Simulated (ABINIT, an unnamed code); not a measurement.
Consider SrCl2, space group Fm-3m.

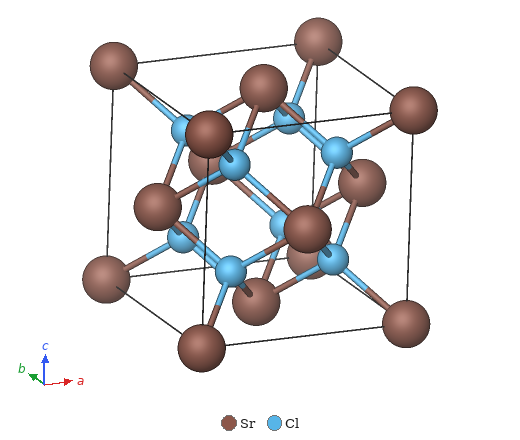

The structure (strontium brown, chlorine blue). Some periodic images of atoms are drawn too.

```xyz
3
Lattice="-3.3995 0.0000 3.3995 0.0000 3.3995 3.3995 -3.3995 3.3995 0.0000" Properties=species:S:1:pos:R:3 pbc="T T T"
Sr    0.0000    0.0000    0.0000
Cl   -5.0993    5.0993    5.0993
Cl   -1.6998    1.6998    1.6998
```

Method: DFT LDA, scalar-relativistic, plane waves, PseudoDojo norm-conserving pseudopotentials (ABINIT 10.8.3). Run with cutoff 35 Ha, 4×4×4 k-mesh, ecutsm 3 Ha, nonlocal form spherical harmonics, fixed occupations, acoustic sum rule “1”, chneut 1.

Predict the static dielectric tensor (ions relaxed, fixed cell).

Cubic symmetry reduces a second-rank tensor to one number. Polar modes add to the electronic screening, so the static value lies above ε∞ (3.13 on average), here by 4.10. The static dielectric tensor (ions relaxed, fixed cell) is isotropic, 7.23.

Static dielectric tensor (ions relaxed, fixed cell):

```
7.23 0.00 0.00
0.00 7.23 0.00
0.00 0.00 7.23
```

Wall times in the study that this comes from, which may hold more runs than are used here (ABINIT, LDA, SrCl2, 3 atoms, k-mesh 4×4×4, cutoff 35 Ha), on shared hosts:

| run | hardware | wall time |
| --- | --- | --- |
| single point | 4 MPI ranks of Intel Xeon Platinum 8259CL at 2.50GHz (Skylake/Cascade Lake) | 14 s |
| zone-centre linear response | 4 MPI ranks of Intel Xeon Platinum 8259CL at 2.50GHz (Skylake/Cascade Lake) | 11 min |
| zone-centre analysis | 1 thread of Intel Xeon Platinum 8259CL at 2.50GHz (Skylake/Cascade Lake) | 0.73 s |

Each time is that of one step. Some steps read the files of earlier runs, which need not all be listed here.

[Host names and launcher messages were left out of these logs when they were recorded.]

[Logs are printed without paths, hosts, clocks, repeated set-up lines and the standing remarks that a program may print on its own settings, such as how far it seeks lower states.]

[Hosts, paths, dates, database ids (printed as entryN), source tags and the programs' standing remarks are cut or masked in the printed files.]
